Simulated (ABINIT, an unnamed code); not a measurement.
# KSc2F7 (Cmmm): G0W0 with ABINIT, start to end, part 2 of 2

How does a plane-wave GW calculation on KSc2F7 (Cmmm) run from the first input to the gap?

ABINIT 10.8.3; PBEsol and many-body steps on it, plane waves. Known limits of the many-body steps: not at the basis limit; coarse k mesh.

So far. Step 2 (Ground state): The gap is indirect, with the least direct gap 0.03 eV higher. Step 3 (Empty states on the mesh, 2×2×4 mesh, 392 bands): On this mesh the gap is 5.867 eV.

## 4. Screening, 2×2×4 mesh, 358 bands, screening to 217.7 eV

The RPA dielectric matrix is built and inverted for each q.

This step: RPA screening on PBEsol, plane waves, norm-conserving pseudopotentials.

File run.abi:

```
acell 3*1.0 Angstrom
rprim 
  3.272067975100 -5.294810533200 0.000000000000
  3.272067975100 5.294810533200 0.000000000000
  0.000000000000 0.000000000000 4.048344840000
ntypat 3
znucl 19 21 9
natom 10
typat 1 2 2 3 3 3 3 3 3 3
xred 
  0.000000000000 0.000000000000 0.000000000000
  0.306578570000 0.693421430000 0.500000000000
  0.693421430000 0.306578570000 0.500000000000
  0.296803150000 0.703196850000 0.000000000000
  0.703196850000 0.296803150000 0.000000000000
  0.333230630000 0.045284620000 0.500000000000
  0.666769370000 0.954715380000 0.500000000000
  0.045284620000 0.333230630000 0.500000000000
  0.954715380000 0.666769370000 0.500000000000
  0.500000000000 0.500000000000 0.500000000000
pp_dirpath "pseudos"
pseudos "K.upf, Sc.upf, F.upf"
ecut 36
ngkpt 2 2 4
nshiftk 1
shiftk 0 0 0
kptopt 1
chksymbreak 0
istwfk *1
occopt 1
irdwfk 1
optdriver 3
nband 358
ecuteps 8
inclvkb 2
awtr 1
symchi 1
indata_prefix "in"
outdata_prefix "out"
tmpdata_prefix "tmp"
```

On the command line:

```
$ OMP_NUM_THREADS=1 mpirun -n 4 abinit run.abi > log
```

Numbers of over 12 decimals in the logs are rounded to 6 here.

The log of the run:

```text
.Version 10.8.3 of ABINIT. v10.8.2 released Aug 2026.

 Symmetries : space group Cm m m (# 65); Bravais oC (1-face-center ortho.)
[... echo of the input left out ...]
== DATASET  1 ==================================================================
-   mpi_nproc: 4, omp_nthreads: 1 (-1 if OMP is not activated)

--- !DatasetInfo
iteration_state: {dtset: 1, }
dimensions: {natom: 10, nkpt: 9, mband: 358, nsppol: 1, nspinor: 1, nspden: 1, mpw: 9820, }
cutoff_energies: {ecut:  36.0, pawecutdg:  -1.0, }
electrons: {nelect:   8.00000000E+01, charge:   0.00000000E+00, occopt:   1.00000000E+00, tsmear:   1.00000000E-02, }

 SCREENING: Calculation of the susceptibility and dielectric matrices

 Based on a program developped by R.W. Godby, V. Olevano, G. Onida, and L. Reining.
 Incorporated in ABINIT by V. Olevano, G.-M. Rignanese, and M. Torrent.
.Using double precision arithmetic ; gwpc =  8

[... cell and pseudopotentials left out ...]
--------------------------------------------------------------------------------

 ==== K-mesh for the wavefunctions ====
 Number of points in the irreducible wedge :     9
[... list of points left out ...]
 Together with  8 symmetry operations and time-reversal symmetry
 yields    16 points in the full Brillouin Zone.

 ==== Q-mesh for the screening function ====
 Number of points in the irreducible wedge :     9
[... list of points left out ...]
 Together with  8 symmetry operations and time-reversal symmetry
 yields    16 points in the full Brillouin Zone.

 setmesh: FFT mesh size selected  =    45x   45x   32
          total number of points  =        64800

 vcoul_init : cutoff-mode = AUXILIARY_FUNCTION
 q-points for optical limit:   1
     1)      0.000010    0.000020    0.000030

- screening: taking advantage of time-reversal symmetry
- Maximum band index for partially occupied states nbvw = 40
- Remaining bands to be divided among processors   nbcw = 318
- Number of bands treated by each node ~79

 Number of electrons calculated from density =   80.0000; Expected =   80.0000
 average of density, n =  0.084511
 r_s =    1.4136
 omega_plasma =   28.0422 [eV]

 calculating chi0 at frequencies [eV] :
  1    0.000000E+00    0.000000E+00
  2    0.000000E+00    2.804221E+01

--------------------------------------------------------------------------------
  q-point number  1        q = ( 0.000000, 0.000000, 0.000000) [r.l.u.]
--------------------------------------------------------------------------------
[... chi0 elements left out ...]
 For q-point:  0.000010 0.000020 0.000030
  dielectric constant =   2.3191
  dielectric constant without local fields =   2.5073

  Average fulfillment of the sum rule on Im[epsilon] for q-point    1 :     66.02  [%]
[... wings left out ...]
  q-point number  2        q = ( 0.500000, 0.000000, 0.000000) [r.l.u.]
--------------------------------------------------------------------------------
[... chi0 elements left out ...]
  Average fulfillment of the sum rule on Im[epsilon] for q-point    2 :     70.27  [%]

 [... 7 further q-points ...]
```

This step gave:

```
ε∞ with local fields, on this mesh, along the program's q direction : 2.319
the same without local fields                                       : 2.507
plasma frequency                                                    : 28.04 eV
plane waves in the screening matrix                                 : 1031
```

Local fields lower ε∞ by 8 %. On a Γ-centred mesh this coarse the value itself is usually too large, while a short band sum pulls it down.

## 5. Self-energy, 2×2×4 mesh, 358 bands, screening to 217.7 eV

The self-energy is evaluated for the states that the input lists, and the levels follow from it, in one-shot runs by the linearised quasiparticle equation.

This step: G0W0 on PBEsol, plane waves, norm-conserving pseudopotentials.

Edit run.abi of step 4 so:

```diff
@@ -31,8 +31,17 @@
 irdwfk 1
-optdriver 3
+optdriver 4
 nband 358
+gwcalctyp 0
+ecutsigx 36
+symsigma 1
+nkptgw 2
+kptgw 
+  0.0000000000 0.0000000000 0.0000000000
+  0.5000000000 0.5000000000 0.0000000000
+bdgw 
+  39 42
+  39 42
 ecuteps 8
-inclvkb 2
-awtr 1
-symchi 1
+irdscr 1
+ppmodel 1
 indata_prefix "in"
```

The log of the run:

```text
.Version 10.8.3 of ABINIT. v10.8.2 released Aug 2026.

 Symmetries : space group Cm m m (# 65); Bravais oC (1-face-center ortho.)
[... echo of the input left out ...]
== DATASET  1 ==================================================================
-   mpi_nproc: 4, omp_nthreads: 1 (-1 if OMP is not activated)

--- !DatasetInfo
iteration_state: {dtset: 1, }
dimensions: {natom: 10, nkpt: 9, mband: 358, nsppol: 1, nspinor: 1, nspden: 1, mpw: 9820, }
cutoff_energies: {ecut:  36.0, pawecutdg:  -1.0, }
electrons: {nelect:   8.00000000E+01, charge:   0.00000000E+00, occopt:   1.00000000E+00, tsmear:   1.00000000E-02, }

 SIGMA: Calculation of the GW corrections

 Based on a program developped by R.W. Godby, V. Olevano, G. Onida, and L. Reining.
 Incorporated in ABINIT by V. Olevano, G.-M. Rignanese, and M. Torrent.
.Using double precision arithmetic ; gwpc =  8

[... cell and pseudopotentials left out ...]
--------------------------------------------------------------------------------

 ==== K-mesh for the wavefunctions ====
 Number of points in the irreducible wedge :     9
[... list of points left out ...]
 Together with  8 symmetry operations and time-reversal symmetry
 yields    16 points in the full Brillouin Zone.

 ==== Q-mesh for screening function ====
 Number of points in the irreducible wedge :     9
[... list of points left out ...]
 Together with  8 symmetry operations and time-reversal symmetry
 yields    16 points in the full Brillouin Zone.

 vcoul_init : cutoff-mode = AUXILIARY_FUNCTION
 q-points for optical limit:   1
     1)      0.000010    0.000020    0.000030
 setmesh: FFT mesh size selected  =    60x   60x   45
          total number of points  =       162000

 Number of electrons calculated from density =   80.0000; Expected =   80.0000
 average of density, n =  0.084511
 r_s =    1.4136
 omega_plasma =   28.0422 [eV]

 === KS Band Gaps ===
  >>>> For spin  1
   Minimum direct gap =   5.8924 [eV], located at k-point      :   0.5000  0.5000  0.0000
   Fundamental gap    =   5.8668 [eV], Top of valence bands at :   0.0000  0.0000  0.0000
                                       Bottom of conduction at :   0.5000  0.5000  0.0000
 SIGMA fundamental parameters:
 PLASMON POLE MODEL  1
 number of plane-waves for SigmaX                 9727
 number of plane-waves for SigmaC and W           1031
 number of plane-waves for wavefunctions          9727
 number of bands                                   358
 number of independent spin polarizations            1
 number of spinorial components                      1
 number of k-points in IBZ                           9
 number of q-points in IBZ                           9
 number of symmetry operations                       8
 number of k-points in BZ                           16
 number of q-points in BZ                           16
 number of frequencies for dSigma/dE                 9
 frequency step for dSigma/dE [eV]                0.25
 number of omega for Sigma on real axis              0
 max omega for Sigma on real axis  [eV]           0.00
 zcut for avoiding poles [eV]                     0.10

 EPSILON^-1 parameters (SCR file):
 dimension of the eps^-1 matrix on file           1031
 dimension of the eps^-1 matrix used              1031
 number of plane-waves for wavefunctions          9727
 number of bands                                   358
 number of q-points in IBZ                           9
 number of frequencies                               2
 number of real frequencies                          1
 number of imag frequencies                          1

 matrix elements of self-energy operator (all in [eV])

 Perturbative Calculation

--- !SelfEnergy_ee
iteration_state: {dtset: 1, }
kpoint     : [   0.000,    0.000,    0.000, ]
spin       : 1
KS_gap     :    6.111
QP_gap     :   10.830
Delta_QP_KS:    4.719
data: !SigmaeeData |
     Band     E0 <VxcDFT>   SigX SigC(E0)      Z dSigC/dE  Sig(E)    E-E0       E
       39   0.120 -22.925 -30.393   5.291   0.803  -0.246 -24.672  -1.748  -1.628
       40   0.209 -23.048 -30.401   5.249   0.802  -0.247 -24.736  -1.688  -1.479
       41   6.320 -17.961  -9.492  -4.823   0.831  -0.203 -14.929   3.031   9.351
       42   6.443 -18.346 -10.054  -4.655   0.830  -0.205 -15.329   3.016   9.459

--- !SelfEnergy_ee
iteration_state: {dtset: 1, }
kpoint     : [   0.500,    0.500,    0.000, ]
spin       : 1
KS_gap     :    5.892
QP_gap     :   10.553
Delta_QP_KS:    4.660
data: !SigmaeeData |
     Band     E0 <VxcDFT>   SigX SigC(E0)      Z dSigC/dE  Sig(E)    E-E0       E
       39   0.162 -22.893 -30.275   5.239   0.803  -0.245 -24.615  -1.722  -1.560
       40   0.183 -22.816 -30.341   5.369   0.800  -0.250 -24.540  -1.724  -1.541
       41   6.076 -17.530  -9.351  -4.664   0.835  -0.197 -14.594   2.936   9.012
       42   6.337 -18.004  -9.503  -4.840   0.831  -0.203 -14.962   3.042   9.379

== END DATASET(S) ==============================================================
================================================================================

 -outvars: echo values of variables after computation  --------
           etotal      0.0000000000E+00
            nband         358
             nkpt           9
          spgroup          65
 [... the other variables as echoed above ...]

 Calculation completed.
```

This step gave:

```
G0W0 gap on the points computed              : 10.49 eV
starting gap on the mesh                     : 5.867 eV
k of the valence top                         : 0, 0, 0
k of the conduction bottom                   : 0.5, 0.5, 0
Z at the valence top                         : 0.802
Z at the conduction bottom                   : 0.835
least direct G0W0 gap on the computed points : 10.55 eV
```

The gap on the mesh goes from 5.87 eV to 10.49 eV, a correction of +4.62 eV.

Limits: finite bands, cutoff and mesh; coarse k mesh. v1 is the top filled band, c1 the lowest empty one. Levels before and after the correction, in eV, zero at the valence-band top of each column:

|  | conduction bottom | valence top |
| --- | --- | --- |
| Kohn-Sham | 5.87 | 0.00 |
| G0W0 | 10.49 | 0.00 |

|  | level | energy (eV) |
| --- | --- | --- |
| Kohn-Sham | Γ v2 | -0.090 |
| Kohn-Sham | Γ v1 | 0.000 |
| Kohn-Sham | Γ c1 | 6.111 |
| Kohn-Sham | Γ c2 | 6.234 |
| Kohn-Sham | (0.5 0.5 0) v2 | -0.047 |
| Kohn-Sham | (0.5 0.5 0) v1 | -0.026 |
| Kohn-Sham | (0.5 0.5 0) c1 | 5.867 |
| Kohn-Sham | (0.5 0.5 0) c2 | 6.129 |
| G0W0 | Γ v2 | -0.149 |
| G0W0 | Γ v1 | 0.000 |
| G0W0 | Γ c1 | 10.830 |
| G0W0 | Γ c2 | 10.938 |
| G0W0 | (0.5 0.5 0) v2 | -0.081 |
| G0W0 | (0.5 0.5 0) v1 | -0.062 |
| G0W0 | (0.5 0.5 0) c1 | 10.491 |
| G0W0 | (0.5 0.5 0) c2 | 10.858 |

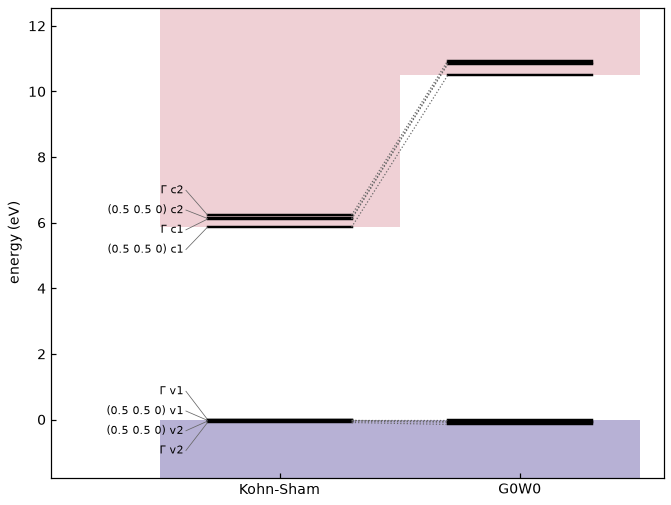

Levels before and after the correction. Shaded: valence and conduction bands.

## 7. Summary of results

| Property | Result |
| --- | --- |
| PBEsol gap | 5.87 eV, indirect (only 26 meV under the direct gap) |
| G0W0 gap on the mesh | 10.49 eV |
| GW settings | 2×2×4 mesh, 358 bands, screening to 217.7 eV, Godby-Needs plasmon pole |
| known limits | not at the basis limit; coarse k mesh |

What this shows: G0W0 moves the gap on the mesh from 5.87 eV to 10.49 eV (+4.62 eV), with Z of 0.80 and 0.83 at the edges. Local fields lower the RPA ε∞ on this mesh from 2.51 to 2.32; a Γ-centred mesh this coarse tends to raise both, most where the direct gap is narrow, while a short band sum lowers them. Only 2 of the mesh's irreducible points were corrected, so a valley elsewhere could overtake. The dearest step here is «screening». Bands and cutoff are finite, so the gap is not at the basis limit. The miss can reach some tenths of an eV and take either sign; the mesh is an error of its own. In the G0W0 run levels were corrected at 2 k points alone, so a gap called «on the mesh» is the least over those, and an edge elsewhere would be missed. The 2×2×4 mesh is coarse for this cell, which bears on the long-range parts of exchange and screening.

[Paths, hosts, dates, memory and timing lines, banners, echoed tables and standing remarks are left out of the program output.]

[Logs are printed without paths, hosts, clocks, repeated set-up lines and the standing remarks that a program may print on its own settings, such as how far it seeks lower states.]

[Runs of the session that timed out or met a known fault of the program may be left out.]

[Hosts, paths, dates, database ids (printed as entryN), source tags and the programs' standing remarks are cut or masked in the printed files.]

[G0W0 gaps are taken among the corrected bands and points alone; a level outside them can change the order at an edge.]

[Where the unnamed code stands beside ABINIT at settings called matched, ABINIT's density can come from a denser mesh and the files from another edition; pairs whose starting gaps differed by over 0.03 eV were left out, so agreement reads better than it is.]
